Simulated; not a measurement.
Single-point calculation of MgI2

MgI2 (slab, 3 atoms in the cell), computed with DFT, PBE, dispersion d3bj, plane waves, PAW, no spin polarisation.

The structure derives from an entry of the Crystallography Open Database. Figures and captions count atoms from 1; the log counts them from 0 in places.

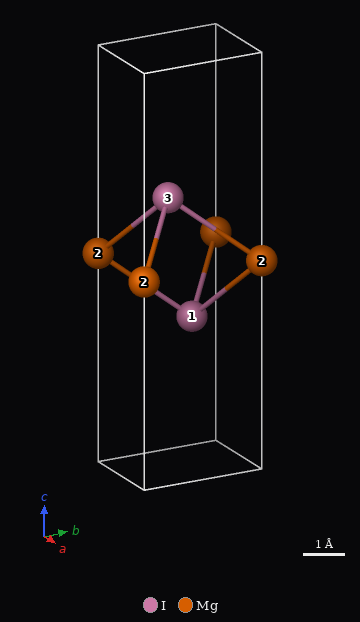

*The input geometry (ball-and-stick view of the cell of the calculation, with the vacuum cut short, seen slightly off an axis; atoms are numbered from 1 in the order of the input).*

Near neighbours in the crystal (not all of them lie inside the picture): I has 3 Mg at 2.92 Å; Mg has 6 I at 2.92 Å.

Input
```yaml
crystal:
  lattice:
    - [4.1311064662, 0.0, 0.0]
    - [-2.0655532331, 3.5776431455, 0.0]
    - [0.0, 0.0, 24.2265088138]
  atoms:
    - { symbol: I, position: [0.3333333333, 0.6666666667, 0.185746945] }
    - { symbol: Mg, position: [0.0, 0.0, 0.2551596374] }
    - { symbol: I, position: [0.6666666667, 0.3333333333, 0.3245723297] }
basis:
  ecutwfc: 420
kpoints:
  mp_grid: { grid: [9, 9, 1] }
hamiltonian:
  xc: pbe
  dispersion: d3bj
scf:
  occupations: { method: gaussian, width: 0.05 }
  mixing: { algorithm: broyden, beta: 0.2 }
output:
  forces: true
  eigenvalues: true
efield:
  axis: 3
  dipole_correction: true
  ramp_width: 0.04
```

Command:
```bash
dft run input.yaml --threads 1 --pin off --max-ram 3072MiB --backend cpu --events-out ev --progress --plain --runs-dir out
```

The program's output
```
Engine: dft, x86_64-unknown-linux-gnu
Pseudopotentials: kind: paw
Pseudopotential: I, paw, valence charge 17, recommended cutoff 420 eV (normal), I.paw
Pseudopotential: Mg, paw, valence charge 10, recommended cutoff 420 eV (normal), Mg.paw
Functional definition: PBE
  parameter kappa = 0.804
  parameter beta = 0.06672455060314922
  exchange = pbe_x(kappa = kappa, mu = beta*pi^2/3)
  correlation = pbe_c(beta = beta)
Crystal: 3 atoms, lattice volume = 358.059 Å³
Basis set: ecut = 420 eV, 6897 PW (Γ), exchange–correlation on 60×60×324 points (8 copies of the dense FFT grid, shifted against one another)
Bands: 27, of which v1, the nominal top of the filled ones, is band 22 counted from 1 (21 counted from 0)
Symmetry: 6 space group operations
k-points: 12 of 81 (time reversal used)
Non-local potential: I, projectors of the file, l = 0: 2, l = 1: 2, l = 2: 2, l = 3: 2
Non-local potential: Mg, projectors of the file, l = 0: 3, l = 1: 2, l = 2: 1
PAW form: soft (Blöchl's): semilocal exchange-correlation on the pseudo side does not see the compensation charge
PAW one-centre angular grid: I, 590 points (default); XC on 64 Gauss nodes
PAW one-centre angular grid: Mg, 110 points (default); XC on 64 Gauss nodes
Initial density: superposition of atomic densities (neutral atoms: chi_scale 0, normalization atom), corrected by the library's trained network
Initial wavefunctions: pseudopotential atomic-orbital guess
Functional: x = pbe(κ = 0.804, μ = 0.2195149727645171), c = pbe(β = 0.06672455060314922)
SCF iter   1: F=—  HF=-16953.507677 eV  |F-HF|=—  |Δ(HF+E_count)|=         —  Δρ=5.19e-4  dr2=1.64e-3  ethr=1.77e-3  p=0.000 e·Å  D=4.18e-6 V/Å  ΔV_dip=-0.00 eV  dr2_dipole=9.39e-9  V_vac-E_F(+/−)=4.60/4.60 eV  ⟨swp⟩=15.2  Hψ=2303  notcnv=0
efield: sawtooth ramp at fractional position 0.7352 (placed from the atoms, in the widest stretch of the axis that holds none; the zero of the levels goes with the place), width 0.0400; the density the first Hamiltonian is built on has a dipole p = 0.000 e·Å; the dipole correction subtracts the counter field D = 4.18e-6 V/Å, which shifts the + side's vacuum level by -0.00 eV against the − side's; the planar-averaged density in the ramp window peaks in size at 5.1e-6 e/Å³
preconditioner: auto → Resta (q_TF=auto, 1.924 Å⁻¹)  ε∞=1.6  [insulator: Δε(μ)=3.677 eV  Ē_g=9.995 eV  σ=0.050 eV  W_gap=1.00  n_scr=56 (ndim 8)  ℏωp=7.8 eV  f_vac=0.705  D(μ)=0.00/eV (n_scr^D=0)  ε∞_Penn≈1.6  vacuum switching on, ρ_ref=7.2e-3 e/Å³]
SCF iter   2: F=—  HF=-16953.508014 eV  |F-HF|=—  |Δ(HF+E_count)|=   3.37e-4  Δρ=4.38e-4  dr2=1.74e-3  ethr=3.72e-6  p=-0.000 e·Å  D=-8.04e-6 V/Å  ΔV_dip=0.00 eV  dr2_dipole=4.44e-9  V_vac-E_F(+/−)=4.58/4.58 eV  ⟨swp⟩=2.9  Hψ=585  notcnv=0  defer=8  κ⁻¹=1.0e0(r=1)
SCF iter   3: F=—  HF=-16953.508009 eV  |F-HF|=—  |Δ(HF+E_count)|=   5.08e-6  Δρ=4.33e-4  dr2=1.68e-3  ethr=3.72e-6  p=-0.000 e·Å  D=-7.66e-6 V/Å  ΔV_dip=0.00 eV  dr2_dipole=4.05e-9  V_vac-E_F(+/−)=4.58/4.58 eV  ⟨swp⟩=1.0  Hψ=312  notcnv=0  defer=8  κ⁻¹=4.3e-3(r=2)
SCF iter   4: F=—  HF=-16953.508358 eV  |F-HF|=—  |Δ(HF+E_count)|=   3.49e-4  Δρ=1.77e-4  dr2=3.77e-4  ethr=3.72e-6  p=0.000 e·Å  D=9.66e-6 V/Å  ΔV_dip=-0.00 eV  dr2_dipole=2.95e-10  V_vac-E_F(+/−)=4.50/4.50 eV  ⟨swp⟩=2.5  Hψ=444  notcnv=0  defer=8  κ⁻¹=3.4e-6(r=3)
SCF iter   5: F=—  HF=-16953.508333 eV  |F-HF|=—  |Δ(HF+E_count)|=   2.54e-5  Δρ=1.16e-4  dr2=1.45e-4  ethr=8.58e-7  p=0.000 e·Å  D=1.37e-5 V/Å  ΔV_dip=-0.00 eV  dr2_dipole=2.46e-9  V_vac-E_F(+/−)=4.50/4.50 eV  ⟨swp⟩=1.2  Hψ=314  notcnv=0  defer=8  κ⁻¹=2.2e-6(r=4)
SCF iter   6: F=—  HF=-16953.508353 eV  |F-HF|=—  |Δ(HF+E_count)|=   1.99e-5  Δρ=2.92e-5  dr2=2.24e-6  ethr=3.29e-7  p=0.000 e·Å  D=8.37e-6 V/Å  ΔV_dip=-0.00 eV  dr2_dipole=1.59e-9  V_vac-E_F(+/−)=4.49/4.49 eV  ⟨swp⟩=2.8  Hψ=586  notcnv=0  defer=8  κ⁻¹=2.1e-6(r=5)
SCF iter   7: F=—  HF=-16953.508407 eV  |F-HF|=—  |Δ(HF+E_count)|=   5.40e-5  Δρ=2.58e-5  dr2=1.07e-5  ethr=5.08e-9  p=0.000 e·Å  D=1.57e-8 V/Å  ΔV_dip=-0.00 eV  dr2_dipole=1.51e-10  V_vac-E_F(+/−)=4.49/4.49 eV  ⟨swp⟩=2.8  Hψ=598  notcnv=0  defer=10  κ⁻¹=2.1e-6(r=6)
SCF iter   8: F=—  HF=-16953.508406 eV  |F-HF|=—  |Δ(HF+E_count)|=   2.25e-7  Δρ=4.69e-6  dr2=2.02e-7  ethr=5.08e-9  p=-0.000 e·Å  D=-1.17e-6 V/Å  ΔV_dip=0.00 eV  dr2_dipole=4.76e-10  V_vac-E_F(+/−)=4.49/4.49 eV  ⟨swp⟩=3.8  Hψ=637  notcnv=0  defer=10  κ⁻¹=2.0e-6(r=7)
SCF iter   9: F=-16953.508407 eV  HF=-16953.508407 eV  |F-HF|=2.74e-7  |Δ(HF+E_count)|=   3.82e-7  Δρ=2.57e-6  dr2=6.00e-8  ethr=2.27e-10  p=0.000 e·Å  D=4.48e-6 V/Å  ΔV_dip=-0.00 eV  dr2_dipole=3.94e-11  V_vac-E_F(+/−)=4.49/4.49 eV  ⟨swp⟩=14.2  Hψ=1560  notcnv=0
SCF 1 converged in 9 iterations: F = -16953.508407 eV  dr2 = 6.00e-8
  greatest PAW one-centre occupation: 1.000 electrons in one spin orbital (limit 2), on the Mg atom at site 1 (counted from 0), in its partial waves of l = 0
SCF converged after 9 iterations
Stability not checked: this state was not tested for a lower state beside it, because the mixer in use, unlike msr1, does not test its closes by its own steps (another_mixer; see scf.mixing.algorithm and scf.lower_state_search)
Free energy (F): -16953.508407 eV
Harris-Foulkes:  -16953.508407 eV  (|F-HF|=2.74e-7)
Internal energy: -16953.508407 eV  (E = F + TS)
E sigma→0 (E₀):  -16953.508407 eV
Fermi energy:    -1.292687 eV
Dipole field:    D = -0.000002 V/Å  (p = -0.000004 e·Å, saw-weighted, corrected)
Work function:   Φ+ = 4.4944 eV   Φ− = 4.4943 eV
Levels:          The Fermi level and band energies are counted from a zero that moves with the ramp; work functions are not
--- Per-component energies (eV) ---
  E_band       = -1474.996174
  E_kinetic    = 453.821105
  E_local      = -34318.898357  (includes V_loc(G=0)·N_el)
  E_nonlocal   = -85.591560
  E_hartree    = 16817.073857
  E_xc         = -285.128911
  E_vxc        = -294.622653  (∫ρ·V_xc dr)
  E_paw        = -9926.341812  (= ΣΔE_a)
  E_vpaw       = -863.840279  (= ΣTr[D̂ρ^β])
  E_aug_tail   = -0.000032  (compensation charges beyond the density's cutoff)
  E_efield     = 0.000000  (sawtooth field / dipole correction)
  E_vefield    = 0.000000  (∫n·V_field dr)
  E_ewald      = 10392.263089
  E_disp       = -0.705787  (pairwise vdW)
  E_smearing   = -0.000000  (= −TS)
  E_closure    = -0.000000  (closes the sum)
  Σ components = -16953.508407   (vs F -16953.508407, Δ=0.00e0)
--- Forces (eV/Å), atoms counted from 1 ---
  atom   1  I      0.00000000     0.00000000    -0.00212068
  atom   2  Mg     0.00000000    -0.00000000    -0.00001286
  atom   3  I      0.00000000    -0.00000000     0.00213505
  max |Σ_I F_I| component: 1.51e-6 eV/Å
--- Band table (eV; the first three rows and the last of 12) ---
  k-point 0: bands = ["-78.2935", "-46.7117", "-46.7117", "-46.7114", "-46.7114", "-46.7022", "-46.7022", "-46.7019", "-46.7019", "-46.6975", "-46.6973", "-45.0471", "-45.0471", "-45.0448", "-15.0656", "-14.5424", "-6.2160", "-3.8837", "-3.4123", "-3.4123", "-3.1398", "-3.1398", "0.9497", "1.8085", "2.8254", "2.8769", "3.4529"]
  k-point 1: bands = ["-78.2935", "-46.7117", "-46.7116", "-46.7114", "-46.7113", "-46.7022", "-46.7022", "-46.7019", "-46.7018", "-46.6974", "-46.6973", "-45.0472", "-45.0471", "-45.0447", "-15.0020", "-14.5023", "-6.1571", "-4.0634", "-3.7212", "-3.5634", "-3.5464", "-3.1749", "1.3580", "2.2745", "2.8234", "2.8919", "3.4209"]
  k-point 2: bands = ["-78.2935", "-46.7116", "-46.7115", "-46.7113", "-46.7110", "-46.7024", "-46.7023", "-46.7019", "-46.7018", "-46.6973", "-46.6972", "-45.0476", "-45.0472", "-45.0446", "-14.8290", "-14.4006", "-6.0573", "-4.9539", "-4.3118", "-3.8622", "-3.7434", "-3.3135", "1.5399", "2.3412", "2.9436", "3.4131", "3.7706"]
  k-point 11: bands = ["-78.2935", "-46.7111", "-46.7110", "-46.7109", "-46.7109", "-46.7024", "-46.7023", "-46.7023", "-46.7019", "-46.6969", "-46.6969", "-45.0480", "-45.0480", "-45.0442", "-14.2428", "-14.2428", "-6.3009", "-5.6178", "-5.6178", "-5.1300", "-3.9612", "-3.9612", "1.2821", "3.2591", "3.2592", "4.8969", "4.9214"]
```

Summary

- outcome: converged
- electrons treated: 44
- free energy: −16953.5084 eV
- Fermi energy: −1.293 eV
- gap on the k-point mesh: 3.69 eV
- largest force (length of the vector): 0.002 eV/Å
- hardware: 1 thread of AMD EPYC (Zen 5), 64 GiB of memory available, shared host
- wall time: 4.1 s
- peak memory: 0.51 GiB

Notes

Settings chosen away from the usual ones: scf.mixing.algorithm set to broyden; scf.mixing.beta set to 0.2.
